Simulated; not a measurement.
# Run report: Zn23SnO24, field-gradient calculation (part 1 of 2)

The run: field-gradient calculation of Zn23SnO24 (defect cell, 48 atoms in the cell). Method and program: DFT, PBE, plane waves, PAW, no spin polarisation.

The structure derives from an entry of the Crystallography Open Database.

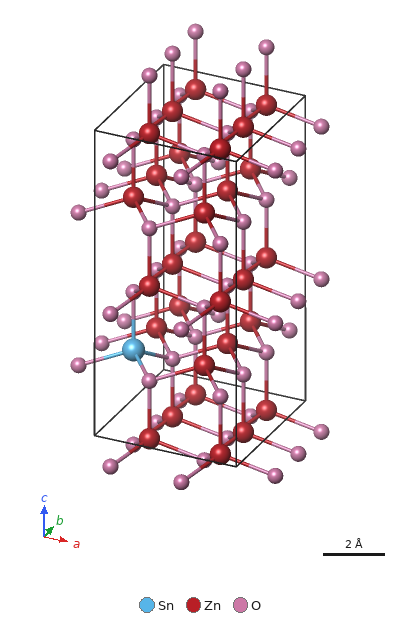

The input geometry (ball-and-stick view of the cell of the calculation, seen slightly off an axis; bonded neighbours outside the cell are drawn too). Near neighbours in the crystal (not all of them lie inside the picture): Sn has 4 O at 1.97 to 1.98 Å; Zn has 4 O at 1.97 to 1.98 Å; O has 1 Sn at 1.97 to 1.98 Å and 3 Zn at 1.97 to 1.98 Å; O has 4 Zn at 1.97 to 1.98 Å.

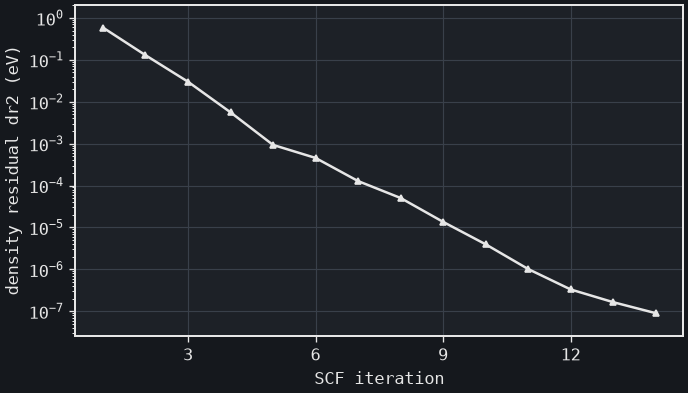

Convergence of the self-consistent field: density residual dr2 against the SCF iteration. The residual falls at every step.

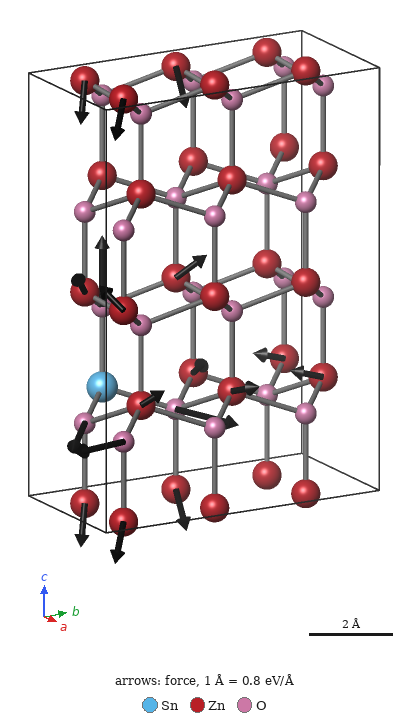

Forces on the atoms as black arrows (ball-and-stick view of the cell of the calculation, seen slightly off an axis); the smallest are left out. The largest act on O25, O37 (1.41 eV/Å); O31 (1.40 eV/Å); O27 (1.34 eV/Å); Zn13, Zn19 (0.87 eV/Å), among others. Atoms are counted from 1 in the order of the input and aren't labelled in the picture. The geometry is not a stationary point of this energy.

The input that produced these results follows, with the program's output.

## Input
```yaml
crystal:
  lattice:
    - [6.498616, 0.0, 0.0]
    - [-4.873962, 8.4419498181, 0.0]
    - [0.0, 0.0, 10.411418]
  atoms:
    - { symbol: Sn, position: [0.1666666666, 0.2222222222, 0.25] }
    - { symbol: Zn, position: [0.1666666666, 0.2222222222, 0.75] }
    - { symbol: Zn, position: [0.1666666666, 0.5555555556, 0.25] }
    - { symbol: Zn, position: [0.1666666666, 0.5555555556, 0.75] }
    - { symbol: Zn, position: [0.1666666666, 0.8888888889, 0.25] }
    - { symbol: Zn, position: [0.1666666666, 0.8888888889, 0.75] }
    - { symbol: Zn, position: [0.6666666666, 0.2222222222, 0.25] }
    - { symbol: Zn, position: [0.6666666666, 0.2222222222, 0.75] }
    - { symbol: Zn, position: [0.6666666666, 0.5555555556, 0.25] }
    - { symbol: Zn, position: [0.6666666666, 0.5555555556, 0.75] }
    - { symbol: Zn, position: [0.6666666666, 0.8888888889, 0.25] }
    - { symbol: Zn, position: [0.6666666666, 0.8888888889, 0.75] }
    - { symbol: Zn, position: [0.3333333334, 0.1111111111, 0.0] }
    - { symbol: Zn, position: [0.3333333334, 0.1111111111, 0.5] }
    - { symbol: Zn, position: [0.3333333334, 0.4444444444, 0.0] }
    - { symbol: Zn, position: [0.3333333334, 0.4444444444, 0.5] }
    - { symbol: Zn, position: [0.3333333334, 0.7777777778, 0.0] }
    - { symbol: Zn, position: [0.3333333334, 0.7777777778, 0.5] }
    - { symbol: Zn, position: [0.8333333334, 0.1111111111, 0.0] }
    - { symbol: Zn, position: [0.8333333334, 0.1111111111, 0.5] }
    - { symbol: Zn, position: [0.8333333334, 0.4444444444, 0.0] }
    - { symbol: Zn, position: [0.8333333334, 0.4444444444, 0.5] }
    - { symbol: Zn, position: [0.8333333334, 0.7777777778, 0.0] }
    - { symbol: Zn, position: [0.8333333334, 0.7777777778, 0.5] }
    - { symbol: O, position: [0.3333333334, 0.1111111111, 0.189505] }
    - { symbol: O, position: [0.3333333334, 0.1111111111, 0.689505] }
    - { symbol: O, position: [0.3333333334, 0.4444444444, 0.189505] }
    - { symbol: O, position: [0.3333333334, 0.4444444444, 0.689505] }
    - { symbol: O, position: [0.3333333334, 0.7777777778, 0.189505] }
    - { symbol: O, position: [0.3333333334, 0.7777777778, 0.689505] }
    - { symbol: O, position: [0.8333333334, 0.1111111111, 0.189505] }
    - { symbol: O, position: [0.8333333334, 0.1111111111, 0.689505] }
    - { symbol: O, position: [0.8333333334, 0.4444444444, 0.189505] }
    - { symbol: O, position: [0.8333333334, 0.4444444444, 0.689505] }
    - { symbol: O, position: [0.8333333334, 0.7777777778, 0.189505] }
    - { symbol: O, position: [0.8333333334, 0.7777777778, 0.689505] }
    - { symbol: O, position: [0.1666666666, 0.2222222222, 0.439505] }
    - { symbol: O, position: [0.1666666666, 0.2222222222, 0.939505] }
    - { symbol: O, position: [0.1666666666, 0.5555555556, 0.439505] }
    - { symbol: O, position: [0.1666666666, 0.5555555556, 0.939505] }
    - { symbol: O, position: [0.1666666666, 0.8888888889, 0.439505] }
    - { symbol: O, position: [0.1666666666, 0.8888888889, 0.939505] }
    - { symbol: O, position: [0.6666666666, 0.2222222222, 0.439505] }
    - { symbol: O, position: [0.6666666666, 0.2222222222, 0.939505] }
    - { symbol: O, position: [0.6666666666, 0.5555555556, 0.439505] }
    - { symbol: O, position: [0.6666666666, 0.5555555556, 0.939505] }
    - { symbol: O, position: [0.6666666666, 0.8888888889, 0.439505] }
    - { symbol: O, position: [0.6666666666, 0.8888888889, 0.939505] }
kpoints:
  mp_grid: { grid: [3, 2, 2] }
scf:
  occupations: { method: fermi_dirac, width: 0.01 }
  lower_state_search: light
hamiltonian:
  xc: pbe
  pseudopotentials: { kind: paw }
output:
  forces: true
  stress: true
  populations: true
  efg:
    quadrupole_moments_barn: { Sn: -0.132, Zn: 0.122, O: -0.02558 }
    contact_densities: true
```

Command:
```bash
dft run input.yaml --threads 4 --pin off --max-ram 8192MiB --backend cpu --events-out ev --progress --plain --runs-dir out
```

## What the program printed
```
Sn: output.efg is read without spin–orbit coupling, which moves field gradients at and beside such atoms by some per cent and up to a factor of two; PAW files take it under magnetization.noncollinear and magnetization.spin_orbit
Engine: dft, x86_64-unknown-linux-gnu
Pseudopotentials: kind: paw
Pseudopotential: Sn, paw, valence charge 14, recommended cutoff 420 eV (normal), Sn.paw
Pseudopotential: Zn, paw, valence charge 12, recommended cutoff 420 eV (normal), Zn.paw
Pseudopotential: O, paw, valence charge 6, recommended cutoff 420 eV (normal), O.paw
Functional definition: PBE
  parameter kappa = 0.804
  parameter beta = 0.06672455060314922
  exchange = pbe_x(kappa = kappa, mu = beta*pi^2/3)
  correlation = pbe_c(beta = beta)
Crystal: 48 atoms, lattice volume = 571.181 Å³
Basis set: ecut = 420 eV, 11187 PW (Γ), exchange–correlation on 90×144×144 points (8 copies of the dense FFT grid, shifted against one another)
Bands: 265, of which v1, the nominal top of the filled ones, is band 217 counted from 1 (216 counted from 0)
Symmetry: 1 space group operations
Space group: P1 (ITA 1), of the structure as read, at distance tolerance 8.3e-5 Å
k-points: 8 of 12 (time reversal used)
Non-local potential: Sn, projectors of the file, l = 0: 2, l = 1: 2, l = 2: 2, l = 3: 2
Non-local potential: Zn, projectors of the file, l = 0: 2, l = 1: 2, l = 2: 3, l = 3: 1
Non-local potential: O, projectors of the file, l = 0: 2, l = 1: 2, l = 2: 1
PAW form: soft (Blöchl's): semilocal exchange-correlation on the pseudo side does not see the compensation charge
PAW one-centre angular grid: Sn, 590 points (default); XC on 64 Gauss nodes
PAW one-centre angular grid: Zn, 590 points (default); XC on 64 Gauss nodes
PAW one-centre angular grid: O, 110 points (default); XC on 64 Gauss nodes
Initial density: superposition of atomic densities (neutral atoms: chi_scale 0, normalization atom), corrected by the library's trained network
Initial wavefunctions: pseudopotential atomic-orbital guess
Functional: x = pbe(κ = 0.804, μ = 0.2195149727645171), c = pbe(β = 0.06672455060314922)
SCF iter   1: F=—  HF=-95986.761925 eV  |F-HF|=—  |Δ(HF+E_count)|=         —  Δρ=5.56e-3  dr2=5.88e-1  ethr=1.77e-3  ⟨swp⟩=6.0  Hψ=8915  notcnv=0  defer=19
preconditioner: auto → Resta (q_TF=auto, 2.606 Å⁻¹)  ε∞=7.2  [insulator: Δε(μ)=0.214 eV  Ē_g=12.969 eV  σ=0.010 eV  W_gap=1.00  n_scr=168 (ndim 8)  ℏωp=32.4 eV  f_vac=0.029  D(μ)=0.00/eV (n_scr^D=0)  ε∞_Penn≈7.2]
SCF iter   2: F=—  HF=-95986.676772 eV  |F-HF|=—  |Δ(HF+E_count)|=   8.52e-2  Δρ=2.61e-3  dr2=1.29e-1  ethr=1.35e-4  ⟨swp⟩=2.0  Hψ=2484  notcnv=0  defer=340
preconditioner: auto → LDOS  [insulator: Δε(μ)=0.050 eV  Ē_g=12.976 eV  σ=0.010 eV  W_gap=0.83  n_scr=168 (ndim 8)  ℏωp=32.4 eV  f_vac=0.029  D(μ)=3.80/eV (n_scr^D=10)  ε∞_Penn≈7.2  β→1.0]
SCF iter   3: F=—  HF=-95986.663071 eV  |F-HF|=—  |Δ(HF+E_count)|=   1.37e-2  Δρ=2.44e-3  dr2=3.00e-2  ethr=2.98e-5  ⟨swp⟩=2.0  Hψ=3560  notcnv=0  defer=340
SCF iter   4: F=—  HF=-95986.654984 eV  |F-HF|=—  |Δ(HF+E_count)|=   8.09e-3  Δρ=1.08e-3  dr2=5.59e-3  ethr=6.91e-6  ⟨swp⟩=2.0  Hψ=3560  notcnv=0  defer=340
SCF iter   5: F=—  HF=-95986.654151 eV  |F-HF|=—  |Δ(HF+E_count)|=   8.33e-4  Δρ=4.26e-4  dr2=9.33e-4  ethr=1.29e-6  ⟨swp⟩=2.0  Hψ=3483  notcnv=0  defer=340
SCF iter   6: F=—  HF=-95986.654048 eV  |F-HF|=—  |Δ(HF+E_count)|=   1.03e-4  Δρ=2.43e-4  dr2=4.56e-4  ethr=2.15e-7  ⟨swp⟩=2.0  Hψ=3774  notcnv=0  defer=340
SCF iter   7: F=—  HF=-95986.653979 eV  |F-HF|=—  |Δ(HF+E_count)|=   6.93e-5  Δρ=1.44e-4  dr2=1.28e-4  ethr=1.05e-7  ⟨swp⟩=2.0  Hψ=3285  notcnv=0  defer=340
SCF iter   8: F=—  HF=-95986.653956 eV  |F-HF|=—  |Δ(HF+E_count)|=   2.31e-5  Δρ=9.30e-5  dr2=5.05e-5  ethr=2.94e-8  ⟨swp⟩=2.0  Hψ=3472  notcnv=0  defer=340
SCF iter   9: F=—  HF=-95986.654456 eV  |F-HF|=—  |Δ(HF+E_count)|=   5.00e-4  Δρ=4.89e-5  dr2=1.36e-5  ethr=1.16e-8  ⟨swp⟩=2.0  Hψ=3647  notcnv=0  defer=340
SCF iter  10: F=—  HF=-95986.654455 eV  |F-HF|=—  |Δ(HF+E_count)|=   8.83e-7  Δρ=2.69e-5  dr2=3.97e-6  ethr=3.13e-9  ⟨swp⟩=2.0  Hψ=3308  notcnv=0  defer=340
SCF iter  11: F=—  HF=-95986.654454 eV  |F-HF|=—  |Δ(HF+E_count)|=   6.33e-7  Δρ=1.44e-5  dr2=1.02e-6  ethr=9.14e-10  ⟨swp⟩=2.0  Hψ=3517  notcnv=0  defer=340
SCF iter  12: F=—  HF=-95986.654454 eV  |F-HF|=—  |Δ(HF+E_count)|=   4.41e-8  Δρ=8.42e-6  dr2=3.32e-7  ethr=2.35e-10  ⟨swp⟩=2.0  Hψ=3461  notcnv=0  defer=340
SCF iter  13: F=—  HF=-95986.654454 eV  |F-HF|=—  |Δ(HF+E_count)|=   7.67e-9  Δρ=5.83e-6  dr2=1.65e-7  ethr=7.64e-11  ⟨swp⟩=2.0  Hψ=3292  notcnv=0  defer=340
SCF iter  14: F=-95986.654454 eV  HF=-95986.654454 eV  |F-HF|=7.32e-8  |Δ(HF+E_count)|=  6.40e-10  Δρ=4.26e-6  dr2=9.03e-8  ethr=2.30e-11  ⟨swp⟩=11.2  Hψ=11100  notcnv=0
SCF 1 converged in 14 iterations: F = -95986.654454 eV  dr2 = 9.03e-8
  greatest PAW one-centre occupation: 0.993 electrons in one spin orbital (limit 2), on the Sn atom at site 0 (counted from 0), in its partial waves of l = 2
SCF converged after 14 iterations
Free energy (F): -95986.654454 eV
Harris-Foulkes:  -95986.654454 eV  (|F-HF|=7.32e-8)
Internal energy: -95986.650668 eV  (E = F + TS)
E sigma→0 (E₀):  -95986.652561 eV
Entropy (-TS):   -0.003787 eV (-0.079 meV/atom)
Fermi energy:    9.507303 eV
--- Per-component energies (eV) ---
  E_band       = 756.810492
  E_kinetic    = 7415.733614
  E_local      = -46952.470361  (includes V_loc(G=0)·N_el)
  E_nonlocal   = 15370.669811
  E_hartree    = 19480.373735
  E_xc         = -5291.746621
  E_vxc        = -3531.994781  (∫ρ·V_xc dr)
  E_paw        = -50071.857703  (= ΣΔE_a)
  E_vpaw       = -10505.932897  (= ΣTr[D̂ρ^β])
  E_aug_tail   = 0.051131  (compensation charges beyond the density's cutoff)
  E_ewald      = -35937.404272
  E_smearing   = -0.003787  (= −TS)
  E_closure    = 0.000000  (closes the sum)
  Σ components = -95986.654454   (vs F -95986.654454, Δ=0.00e0)
--- Forces (eV/Å), atoms counted from 1 ---
  atom   1  Sn    -0.00194889     0.02634056    -0.16088228
  atom   2  Zn    -0.00020644     0.00440949    -0.13586603
  atom   3  Zn    -0.49044855     0.42297839     0.14427237
  atom   4  Zn    -0.02692712     0.02105636    -0.10701538
  atom   5  Zn     0.08448978    -0.67220664     0.14569928
  atom   6  Zn    -0.00177749    -0.04292052    -0.10449758
  atom   7  Zn     0.00084472     0.49229976     0.27570550
  atom   8  Zn    -0.00003881     0.03665961    -0.12015854
  atom   9  Zn     0.49065471     0.41673075     0.14357361
  atom  10  Zn     0.02661845     0.02140683    -0.10647494
  atom  11  Zn    -0.08341911    -0.66466350     0.14694977
  atom  12  Zn     0.00149842    -0.04240490    -0.10360991
  atom  13  Zn     0.15287214    -0.12811527    -0.84794915
  atom  14  Zn     0.50134813    -0.35065949     0.44170640
  atom  15  Zn     0.00062878     0.21679641    -0.83714851
  atom  16  Zn    -0.00012330     0.63872823     0.43031645
  atom  17  Zn    -0.00218849    -0.00113603    -0.19233751
  atom  18  Zn     0.00006959     0.00048857     0.06038051
  atom  19  Zn    -0.15295419    -0.12837323    -0.84758100
  atom  20  Zn    -0.50071913    -0.35082066     0.44180964
  atom  21  Zn    -0.00076869     0.05052691    -0.22634717
  atom  22  Zn     0.00035716     0.06762893     0.08677478
  atom  23  Zn     0.00193831    -0.01056716    -0.19983494
  atom  24  Zn     0.00032657    -0.00667907     0.06363541
  atom  25  O      1.20632934    -0.62000194    -0.36811174
  atom  26  O     -0.03300523     0.03202821    -0.06294654
  atom  27  O     -0.00263804     1.28725770    -0.37340755
  atom  28  O      0.00013815    -0.05002550    -0.05789261
  atom  29  O      0.02490814     0.03427061     0.15012472
  atom  30  O      0.00222206     0.00280906     0.04167341
  atom  31  O     -1.20307998    -0.61697875    -0.36766374
  atom  32  O      0.03379868     0.03247587    -0.06287050
  atom  33  O      0.00218969    -0.08804745     0.10411217
  atom  34  O      0.00063021    -0.01049968     0.03669084
  atom  35  O     -0.02388080    -0.01203748     0.12047001
  atom  36  O     -0.00105055    -0.00061975     0.04139825
  atom  37  O     -0.00023866     0.00052539     1.41111001
  atom  38  O     -0.00004474    -0.00440257     0.25600603
  atom  39  O      0.07780796    -0.07602716    -0.04196311
  atom  40  O      0.06398622    -0.05039846     0.19325250
  atom  41  O     -0.01567256     0.11221229    -0.03804440
  atom  42  O     -0.00551070     0.08534394     0.18629316
  atom  43  O     -0.00164199    -0.08335092    -0.08533848
  atom  44  O     -0.00026463    -0.07351461     0.22920565
  atom  45  O     -0.08004198    -0.07270333    -0.04169408
  atom  46  O     -0.06453281    -0.05207932     0.19233372
  atom  47  O      0.01422839     0.11570632    -0.03813719
  atom  48  O      0.00523473     0.09056562     0.18431310
  max |Σ_I F_I| component: 3.44e-5 eV/Å
--- Stress (GPa, compression-positive) ---
        7.934292       0.002436      -0.000849
        0.002436       7.842339       0.006552
       -0.000849       0.006552       9.799407
  P = ⅓ Tr σ = 8.5253 GPa (85.253 kbar)
--- PAW observables at the nuclei: V_zz in 10²¹ V/m², potentials from the cell's mean, atoms counted from 1 ---
  atom   1  Sn V_zz =    +0.328988   η = 0.3168   by run symmetry: allowed   C_q = -1.0500 MHz
            electrostatic potential = -8171.597260 V   contact ρ = 1236341.389375 e/Å³
  atom   2  Zn V_zz =    +0.497835   η = 0.0170   by run symmetry: allowed   C_q = +1.4686 MHz
            electrostatic potential = -3945.529054 V   contact ρ = 166592.351713 e/Å³
  atom   3  Zn V_zz =    +1.346161   η = 0.2212   by run symmetry: allowed   C_q = +3.9711 MHz
            electrostatic potential = -3945.170799 V   contact ρ = 166592.909737 e/Å³
  atom   4  Zn V_zz =    +0.229344   η = 0.6164   by run symmetry: allowed   C_q = +0.6766 MHz
            electrostatic potential = -3945.609708 V   contact ρ = 166592.013844 e/Å³
  atom   5  Zn V_zz =    +1.443129   η = 0.2202   by run symmetry: allowed   C_q = +4.2572 MHz
            electrostatic potential = -3945.178056 V   contact ρ = 166592.931445 e/Å³
  atom   6  Zn V_zz =    +0.229318   η = 0.7906   by run symmetry: allowed   C_q = +0.6765 MHz
            electrostatic potential = -3945.610440 V   contact ρ = 166592.022016 e/Å³
  atom   7  Zn V_zz =    -1.654611   η = 0.3467   by run symmetry: allowed   C_q = -4.8810 MHz
            electrostatic potential = -3944.899616 V   contact ρ = 166594.030525 e/Å³
  atom   8  Zn V_zz =    +0.267018   η = 0.2291   by run symmetry: allowed   C_q = +0.7877 MHz
            electrostatic potential = -3945.577267 V   contact ρ = 166592.131128 e/Å³
  atom   9  Zn V_zz =    +1.340760   η = 0.2304   by run symmetry: allowed   C_q = +3.9552 MHz
            electrostatic potential = -3945.170194 V   contact ρ = 166592.955794 e/Å³
  atom  10  Zn V_zz =    +0.229319   η = 0.6172   by run symmetry: allowed   C_q = +0.6765 MHz
            electrostatic potential = -3945.610098 V   contact ρ = 166592.017988 e/Å³
  atom  11  Zn V_zz =    +1.460729   η = 0.2072   by run symmetry: allowed   C_q = +4.3091 MHz
            electrostatic potential = -3945.179613 V   contact ρ = 166592.930515 e/Å³
  atom  12  Zn V_zz =    +0.227402   η = 0.7684   by run symmetry: allowed   C_q = +0.6708 MHz
            electrostatic potential = -3945.610490 V   contact ρ = 166592.028272 e/Å³
  atom  13  Zn V_zz =    +1.615236   η = 0.2517   by run symmetry: allowed   C_q = +4.7649 MHz
            electrostatic potential = -3945.225303 V   contact ρ = 166593.015201 e/Å³
  atom  14  Zn V_zz =    +1.351546   η = 0.2018   by run symmetry: allowed   C_q = +3.9870 MHz
            electrostatic potential = -3945.212428 V   contact ρ = 166592.956793 e/Å³
  atom  15  Zn V_zz =    +1.608613   η = 0.2990   by run symmetry: allowed   C_q = +4.7453 MHz
            electrostatic potential = -3945.244131 V   contact ρ = 166592.907847 e/Å³
  atom  16  Zn V_zz =    +1.435874   η = 0.2305   by run symmetry: allowed   C_q = +4.2358 MHz
            electrostatic potential = -3945.236887 V   contact ρ = 166592.881573 e/Å³
  atom  17  Zn V_zz =    +0.248643   η = 0.0289   by run symmetry: allowed   C_q = +0.7335 MHz
            electrostatic potential = -3945.525609 V   contact ρ = 166592.042652 e/Å³
  atom  18  Zn V_zz =    -0.105280   η = 0.2893   by run symmetry: allowed   C_q = -0.3106 MHz
            electrostatic potential = -3945.522717 V   contact ρ = 166592.038169 e/Å³
  atom  19  Zn V_zz =    +1.615217   η = 0.2529   by run symmetry: allowed   C_q = +4.7648 MHz
            electrostatic potential = -3945.225570 V   contact ρ = 166593.013904 e/Å³
  atom  20  Zn V_zz =    +1.351412   η = 0.2019   by run symmetry: allowed   C_q = +3.9866 MHz
            electrostatic potential = -3945.212999 V   contact ρ = 166592.961802 e/Å³
  atom  21  Zn V_zz =    +0.335398   η = 0.3663   by run symmetry: allowed   C_q = +0.9894 MHz
            electrostatic potential = -3945.487337 V   contact ρ = 166592.209515 e/Å³
  atom  22  Zn V_zz =    +0.271851   η = 0.5107   by run symmetry: allowed   C_q = +0.8019 MHz
            electrostatic potential = -3945.490572 V   contact ρ = 166592.100741 e/Å³
  atom  23  Zn V_zz =    +0.272378   η = 0.0683   by run symmetry: allowed   C_q = +0.8035 MHz
            electrostatic potential = -3945.520077 V   contact ρ = 166592.089608 e/Å³
  atom  24  Zn V_zz =    -0.131383   η = 0.4842   by run symmetry: allowed   C_q = -0.3876 MHz
            electrostatic potential = -3945.521865 V   contact ρ = 166592.022585 e/Å³
  atom  25  O  V_zz =    +2.150267   η = 0.2659   by run symmetry: allowed   C_q = -1.3300 MHz
            electrostatic potential = -623.656121 V   contact ρ = 2159.569712 e/Å³
  atom  26  O  V_zz =    +0.131546   η = 0.3980   by run symmetry: allowed   C_q = -0.0814 MHz
            electrostatic potential = -624.448233 V   contact ρ = 2157.204664 e/Å³
  atom  27  O  V_zz =    +2.167456   η = 0.1787   by run symmetry: allowed   C_q = -1.3406 MHz
            electrostatic potential = -623.681235 V   contact ρ = 2159.415478 e/Å³
  atom  28  O  V_zz =    +0.166331   η = 0.4523   by run symmetry: allowed   C_q = -0.1029 MHz
            electrostatic potential = -624.455691 V   contact ρ = 2157.186654 e/Å³
  atom  29  O  V_zz =    -0.496312   η = 0.8045   by run symmetry: allowed   C_q = +0.3070 MHz
```

Timing: a run of the calculation behind this (48 atoms in its input) needed 32 s (wall time) on 4 threads of Intel Xeon 6975P-C (Granite Rapids), with a peak memory of 3.4 GiB. The host was shared with other jobs. The program was a development build.
